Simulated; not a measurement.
# Preparing YOF (P4/nmm) as a host crystal, part 2 of 2

Aim: the runs on the perfect crystal YOF (P4/nmm) that a defect calculation needs first.

Plane-wave PAW DFT, LDA; single point of the host's primitive cell on a dense mesh (the session's first sound run).

So far: Set-up; Primitive cell on a dense mesh; Self-consistent run; Defect free supercell relaxed from its symmetric sites.

## Step 5: Defect free supercell relaxed from displaced atoms

This step: plane-wave PAW DFT, LDA; relaxation of the defect-free supercell from random displacements, a test of the host's stability.

Input file pristine.rattled/input.yaml:

```yaml
crystal:
  lattice:
    - [7.5414530236, 0.0, 0.0]
    - [0.0, 7.5414530236, 0.0]
    - [0.0, 0.0, 10.7106554206]
  atoms:
    - { symbol: "Y", position: [0.25, 0.0, 0.3565836712] }
    - { symbol: "Y", position: [0.0, 0.25, 0.1434163288] }
    - { symbol: O, position: [0.0, 0.0, 0.25] }
    - { symbol: O, position: [0.25, 0.25, 0.25] }
    - { symbol: F, position: [0.25, 0.25, 0.0] }
    - { symbol: F, position: [0.0, 0.0, 0.0] }
    - { symbol: "Y", position: [0.25, 0.0, 0.8565836712] }
    - { symbol: "Y", position: [0.0, 0.25, 0.6434163288] }
    - { symbol: O, position: [0.0, 0.0, 0.75] }
    - { symbol: O, position: [0.25, 0.25, 0.75] }
    - { symbol: F, position: [0.25, 0.25, 0.5] }
    - { symbol: F, position: [0.0, 0.0, 0.5] }
    - { symbol: "Y", position: [0.25, 0.5, 0.3565836712] }
    - { symbol: "Y", position: [0.0, 0.75, 0.1434163288] }
    - { symbol: O, position: [0.0, 0.5, 0.25] }
    - { symbol: O, position: [0.25, 0.75, 0.25] }
    - { symbol: F, position: [0.25, 0.75, 0.0] }
    - { symbol: F, position: [0.0, 0.5, 0.0] }
    - { symbol: "Y", position: [0.25, 0.5, 0.8565836712] }
    - { symbol: "Y", position: [0.0, 0.75, 0.6434163288] }
    - { symbol: O, position: [0.0, 0.5, 0.75] }
    - { symbol: O, position: [0.25, 0.75, 0.75] }
    - { symbol: F, position: [0.25, 0.75, 0.5] }
    - { symbol: F, position: [0.0, 0.5, 0.5] }
    - { symbol: "Y", position: [0.75, 0.0, 0.3565836712] }
    - { symbol: "Y", position: [0.5, 0.25, 0.1434163288] }
    - { symbol: O, position: [0.5, 0.0, 0.25] }
    - { symbol: O, position: [0.75, 0.25, 0.25] }
    - { symbol: F, position: [0.75, 0.25, 0.0] }
    - { symbol: F, position: [0.5, 0.0, 0.0] }
    - { symbol: "Y", position: [0.75, 0.0, 0.8565836712] }
    - { symbol: "Y", position: [0.5, 0.25, 0.6434163288] }
    - { symbol: O, position: [0.5, 0.0, 0.75] }
    - { symbol: O, position: [0.75, 0.25, 0.75] }
    - { symbol: F, position: [0.75, 0.25, 0.5] }
    - { symbol: F, position: [0.5, 0.0, 0.5] }
    - { symbol: "Y", position: [0.75, 0.5, 0.3565836712] }
    - { symbol: "Y", position: [0.5, 0.75, 0.1434163288] }
    - { symbol: O, position: [0.5, 0.5, 0.25] }
    - { symbol: O, position: [0.75, 0.75, 0.25] }
    - { symbol: F, position: [0.75, 0.75, 0.0] }
    - { symbol: F, position: [0.5, 0.5, 0.0] }
    - { symbol: "Y", position: [0.75, 0.5, 0.8565836712] }
    - { symbol: "Y", position: [0.5, 0.75, 0.6434163288] }
    - { symbol: O, position: [0.5, 0.5, 0.75] }
    - { symbol: O, position: [0.75, 0.75, 0.75] }
    - { symbol: F, position: [0.75, 0.75, 0.5] }
    - { symbol: F, position: [0.5, 0.5, 0.5] }
basis:
  ecutwfc: 420
  xc_grid: 2
hamiltonian:
  xc: lda
kpoints:
  mp_grid: { grid: [1, 1, 1] }
scf:
  occupations: { method: fermi_dirac, width: 0.01 }
  max_iter: 80
output:
  forces: true
relax:
  f_tol: 0.01
  max_steps: 120
  random_displacement: { amplitude: 0.08, seed: 57 }
checkpoint:
  write: "../pristine.rattled.run"
  compress: false
  write_wavefunctions: false
  write_every: 100000
```

Command:

```bash
$ dft run input.yaml --threads 4 --pin off --max-ram 7536MiB --backend cpu --events-out ev --progress --plain --runs-dir out
```

Numbers of over 12 decimals in the logs are rounded to 6 here.

Log:

```text
[...]
Crystal: 48 atoms, lattice volume = 609.153 Å³
Basis set: ecut = 420 eV, 11907 PW (Γ), exchange–correlation on 108×108×144 points (8 copies of the dense FFT grid, shifted against one another)
Bands: 240, of which v1, the nominal top of the filled ones, is band 192 counted from 1 (191 counted from 0)
Symmetry: 1 space group operations
k-points: 1
[...]
SCF iter   1: F=—  HF=-81616.905655 eV  |F-HF|=—  |Δ(HF+E_count)|=         —  Δρ=1.66e-2  dr2=1.26e0  ethr=1.77e-3  ⟨swp⟩=5.0  Hψ=833  notcnv=0  defer=6
[...]
SCF iter   8: F=-81616.573614 eV  HF=-81616.573614 eV  |F-HF|=5.04e-8  |Δ(HF+E_count)|=   1.80e-9  Δρ=6.55e-6  dr2=2.46e-7  ethr=6.51e-10  ⟨swp⟩=3.0  Hψ=548  notcnv=0
SCF 1 converged in 8 iterations: F = -81616.573614 eV  dr2 = 2.46e-7
[...]
relax step   1: F+E_penalty+E_count = -81616.57361447 eV  Δ(F+E_penalty+E_count) = +0.000e0 eV  max|allowed force component| = 1.952e0 eV/Å  Δτ_max = 0.0000 Å  (8 SCF iters, dr2 threshold 2.50e-6 eV, accepted)
[...]
relax step   2: F+E_penalty+E_count = -81617.44413683 eV  Δ(F+E_penalty+E_count) = -8.705e-1 eV  max|allowed force component| = 1.384e0 eV/Å  Δτ_max = 0.1819 Å  (7 SCF iters, dr2 threshold 1.00e-4 eV, accepted)
relax step   3: F+E_penalty+E_count = -81618.11135191 eV  Δ(F+E_penalty+E_count) = -6.672e-1 eV  max|allowed force component| = 3.451e-2 eV/Å  Δτ_max = 0.1077 Å  (6 SCF iters, dr2 threshold 1.00e-4 eV, accepted)
relax step   4: F+E_penalty+E_count = -81618.11135488 eV  Δ(F+E_penalty+E_count) = -2.970e-6 eV  max|allowed force component| = 3.443e-2 eV/Å  Δτ_max = 0.0000 Å  (4 SCF iters, accepted)
SCF iter   1: F=—  HF=-81618.114045 eV  |F-HF|=—  |Δ(HF+E_count)|=         —  Δρ=9.02e-4  dr2=2.30e-3  ethr=9.09e-6  ⟨swp⟩=3.0  Hψ=460  notcnv=0  defer=41
[...]
SCF iter   7: F=-81618.112227 eV  HF=-81618.112227 eV  |F-HF|=3.35e-10  |Δ(HF+E_count)|=   2.11e-8  Δρ=5.56e-7  dr2=1.51e-9  ethr=2.60e-11  ⟨swp⟩=3.0  Hψ=548  notcnv=0
SCF 5 converged in 7 iterations: F = -81618.112227 eV  dr2 = 1.51e-9
relax step   5: F+E_penalty+E_count = -81618.11222704 eV  Δ(F+E_penalty+E_count) = -8.722e-4 eV  max|allowed force component| = 2.620e-3 eV/Å  Δτ_max = 0.0097 Å  (7 SCF iters, accepted)
SCF converged after 7 iterations
Free energy (F): -81618.112227 eV
[...]
Internal energy: -81618.112227 eV  (E = F + TS)
E sigma→0 (E₀):  -81618.112227 eV
Fermi energy:    11.103056 eV
[...]
--- Forces (eV/Å), atoms counted from 1 ---
  atom   1  Y     -0.00053544     0.00023334    -0.00151735
  atom   2  Y     -0.00007021    -0.00046243     0.00141470
  atom   3  O     -0.00024988     0.00031208    -0.00027915
  atom   4  O     -0.00081366     0.00017747    -0.00000214
  atom   5  F      0.00076846     0.00029573    -0.00001692
  atom   6  F      0.00063363     0.00053724    -0.00018906
  atom   7  Y      0.00035384    -0.00016858    -0.00206541
  atom   8  Y      0.00008885     0.00039267     0.00262002
  atom   9  O      0.00029808    -0.00000441    -0.00044629
  atom  10  O      0.00038457    -0.00018231     0.00049976
  atom  11  F     -0.00034926    -0.00012836     0.00008084
  atom  12  F     -0.00039977    -0.00031228    -0.00003623
  atom  13  Y     -0.00010972     0.00045800    -0.00203904
  atom  14  Y      0.00005443    -0.00038677     0.00194946
  atom  15  O     -0.00046012     0.00065470     0.00009476
  atom  16  O     -0.00048923    -0.00034973    -0.00048765
  atom  17  F     -0.00033317    -0.00051528    -0.00022528
  atom  18  F     -0.00071767    -0.00076237    -0.00001492
  atom  19  Y     -0.00004462    -0.00020404    -0.00190196
  atom  20  Y     -0.00022879     0.00032912     0.00187119
  atom  21  O      0.00091029    -0.00040532     0.00002569
  atom  22  O      0.00068853     0.00037394    -0.00002713
  atom  23  F      0.00020639     0.00019888    -0.00028064
  atom  24  F      0.00036493     0.00029272     0.00027984
  atom  25  Y     -0.00036595    -0.00047624    -0.00175426
  atom  26  Y      0.00028174    -0.00070627     0.00154862
  atom  27  O     -0.00014598     0.00036740    -0.00044220
  atom  28  O     -0.00053560     0.00031173     0.00016820
  atom  29  F     -0.00034736    -0.00074442     0.00021278
  atom  30  F     -0.00073487    -0.00051465     0.00012347
  atom  31  Y      0.00047911    -0.00072993    -0.00216197
  atom  32  Y     -0.00008572     0.00007483     0.00186966
  atom  33  O      0.00072861     0.00000989     0.00023741
  atom  34  O      0.00055594     0.00029505     0.00040796
  atom  35  F      0.00025174     0.00053631     0.00017122
  atom  36  F      0.00043372     0.00036613    -0.00003651
  atom  37  Y     -0.00049809    -0.00021873    -0.00232065
  atom  38  Y     -0.00034031     0.00008278     0.00132465
  atom  39  O     -0.00029796     0.00033503     0.00074628
  atom  40  O     -0.00071856     0.00024221     0.00000662
  atom  41  F      0.00071492     0.00057987    -0.00038735
  atom  42  F      0.00061752     0.00041905     0.00001691
  atom  43  Y      0.00021864    -0.00046754    -0.00162516
  atom  44  Y     -0.00023427    -0.00045698     0.00245466
  atom  45  O      0.00058224     0.00014676     0.00015793
  atom  46  O      0.00053782     0.00019040    -0.00028427
  atom  47  F     -0.00050774    -0.00009146    -0.00003149
  atom  48  F     -0.00053949     0.00007639     0.00028826
  max |Σ_I F_I| component: 2.15e-6 eV/Å
--- Relaxed structure (5 steps of the walk, 5 accepted, 0 SCFs on fresh bases) ---
  F+E_penalty+E_count = -81618.11222704 eV   max|allowed force component| = 2.620e-3 eV/Å
  atoms:
    - { symbol: Y, position: [0.250789, 0.000274, 0.357607] }
    - { symbol: Y, position: [0.000780, 0.250285, 0.144316] }
    - { symbol: O, position: [0.000795, 0.000308, 0.250967] }
    - { symbol: O, position: [0.250820, 0.250279, 0.250959] }
    - { symbol: F, position: [0.250552, 0.250118, 0.000957] }
    - { symbol: F, position: [0.000527, 0.000124, 0.000969] }
    - { symbol: Y, position: [0.250678, 0.000297, 0.857609] }
    - { symbol: Y, position: [0.000685, 0.250280, 0.644307] }
    - { symbol: O, position: [0.000705, 0.000300, 0.750971] }
    - { symbol: O, position: [0.250683, 0.250324, 0.750951] }
    - { symbol: F, position: [0.250760, 0.250308, 0.500955] }
    - { symbol: F, position: [0.000788, 0.000303, 0.500967] }
    - { symbol: Y, position: [0.250785, 0.500269, 0.357607] }
    - { symbol: Y, position: [0.000781, 0.750286, 0.144317] }
    - { symbol: O, position: [0.000787, 0.500244, 0.250958] }
    - { symbol: O, position: [0.250761, 0.750272, 0.250974] }
    - { symbol: F, position: [0.250899, 0.750485, 0.000971] }
    - { symbol: F, position: [0.000907, 0.500475, 0.000958] }
    - { symbol: Y, position: [0.250683, 0.500294, 0.857602] }
    - { symbol: Y, position: [0.000688, 0.750289, 0.644320] }
    - { symbol: O, position: [0.000639, 0.500284, 0.750955] }
    - { symbol: O, position: [0.250670, 0.750262, 0.750966] }
    - { symbol: F, position: [0.250711, 0.750236, 0.500971] }
    - { symbol: F, position: [0.000708, 0.500247, 0.500953] }
    - { symbol: Y, position: [0.750787, 0.000287, 0.357606] }
    - { symbol: Y, position: [0.500775, 0.250288, 0.144313] }
    - { symbol: O, position: [0.500784, 0.000251, 0.250965] }
    - { symbol: O, position: [0.750759, 0.250271, 0.250954] }
    - { symbol: F, position: [0.750898, 0.250492, 0.000952] }
    - { symbol: F, position: [0.500906, 0.000469, 0.000960] }
    - { symbol: Y, position: [0.750673, 0.000308, 0.857610] }
    - { symbol: Y, position: [0.500684, 0.250289, 0.644309] }
    - { symbol: O, position: [0.500639, 0.000286, 0.750958] }
    - { symbol: O, position: [0.750667, 0.250261, 0.750949] }
    - { symbol: F, position: [0.750710, 0.250225, 0.500951] }
    - { symbol: F, position: [0.500707, 0.000246, 0.500961] }
    - { symbol: Y, position: [0.750788, 0.500279, 0.357607] }
    - { symbol: Y, position: [0.500784, 0.750281, 0.144321] }
    - { symbol: O, position: [0.500795, 0.500304, 0.250950] }
    - { symbol: O, position: [0.750820, 0.750281, 0.250968] }
    - { symbol: F, position: [0.750553, 0.750109, 0.000972] }
    - { symbol: F, position: [0.500527, 0.500126, 0.000953] }
    - { symbol: Y, position: [0.750678, 0.500299, 0.857601] }
    - { symbol: Y, position: [0.500689, 0.750299, 0.644311] }
    - { symbol: O, position: [0.500703, 0.500298, 0.750949] }
    - { symbol: O, position: [0.750681, 0.750329, 0.750969] }
    - { symbol: F, position: [0.750766, 0.750307, 0.500966] }
    - { symbol: F, position: [0.500794, 0.500290, 0.500948] }
```

Wall time 8 s (4 threads of Intel Xeon Platinum 8488C (Sapphire Rapids), shared host); peak memory 0.78 GiB; 27 s of CPU time.

The steps of the relaxation:

```csv
step,energy less that of the first step (eV),largest force component (eV/Å)
1,0.0000,1.9518
2,-0.8705,1.3838
3,-1.5377,0.0345
4,-1.5377,0.0344
5,-1.5386,0.0026
```

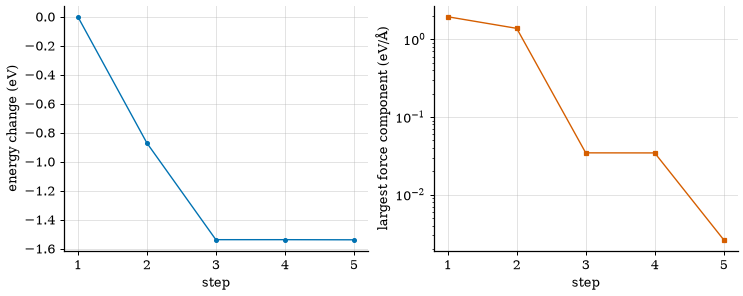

Energy and largest force along the relaxation.

The relaxation ends 32 meV an atom lower than the displaced start, with a largest force component of 0.0026 eV/Å.

## Step 6: Outcome

| Property | Result |
| --- | --- |
| supercell relaxed in its symmetry less the displaced and relaxed one | 0.000 eV |
| energy an atom at the zone centre alone less that on the dense mesh | 0.037 eV |

What this shows: Step 5: The energy fell by 1.539 eV from the randomly displaced start; the atoms end within 0.005 Å of the sites as typed, once the mean shift is taken out. The displaced cell ends within 0.01 eV of the symmetric one relaxed in its symmetry, so no lower structure shows in this supercell. All at zero temperature.

[Logs are printed without paths, hosts, clocks, repeated set-up lines and the standing remarks that a program may print on its own settings, such as how far it seeks lower states.]

[Hosts, paths, dates, database ids (printed as entryN), source tags and the programs' standing remarks are cut or masked in the printed files.]

[Runs of the host that timed out are not shown.]

[For some hosts the program warned that the k-mesh of the response run may be too coarse for force constants and the static dielectric constant; such warnings are not always shown.]
